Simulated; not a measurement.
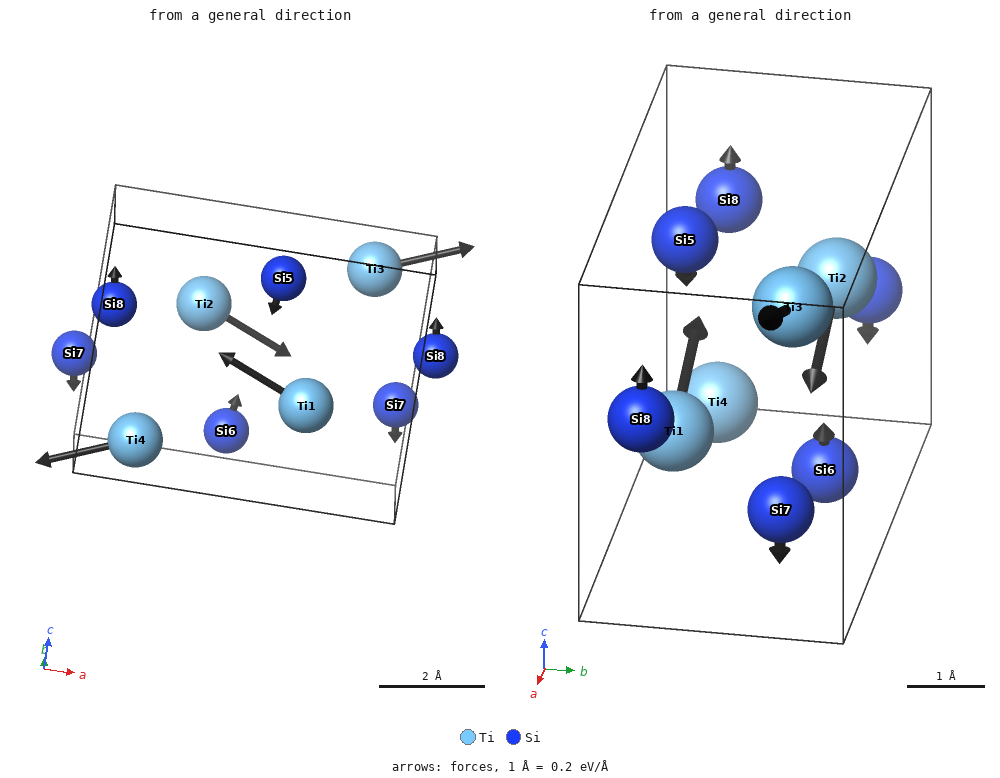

Spheres-only drawing of the structure, looking from two general directions. The box is the simulation cell; atoms on or close to its faces, edges and corners are drawn wherever they repeat. The arrows are the computed forces on the atoms.

System: TiSi. Computational set-up: DFT PBEsol, scalar-relativistic, plane waves, PAW, a 420 eV plane-wave basis, k-points on a 6×12×8 grid, Gaussian smearing of 0.15 eV, no spin polarisation.

> Is the structure at a minimum of the energy?

No. The atoms still feel forces of up to about 0.3 eV/Å, far above a usual threshold of 0.01 to 0.03 eV/Å.

> Name the atom under the greatest force.

All Ti atoms, about 0.3 eV/Å.

The structure was taken from a structure listed in the Materials Project. The cell was then strained or its atoms displaced on purpose. It was run through an electronic-structure code as a DFT input.

The PBEsol single point behind this (8 atoms in its input) took 19 s of wall time on 2 threads of Intel Xeon Platinum 8259CL (Skylake/Cascade Lake), with a peak memory of 0.76 GiB. The host was shared, and the program was a development build.
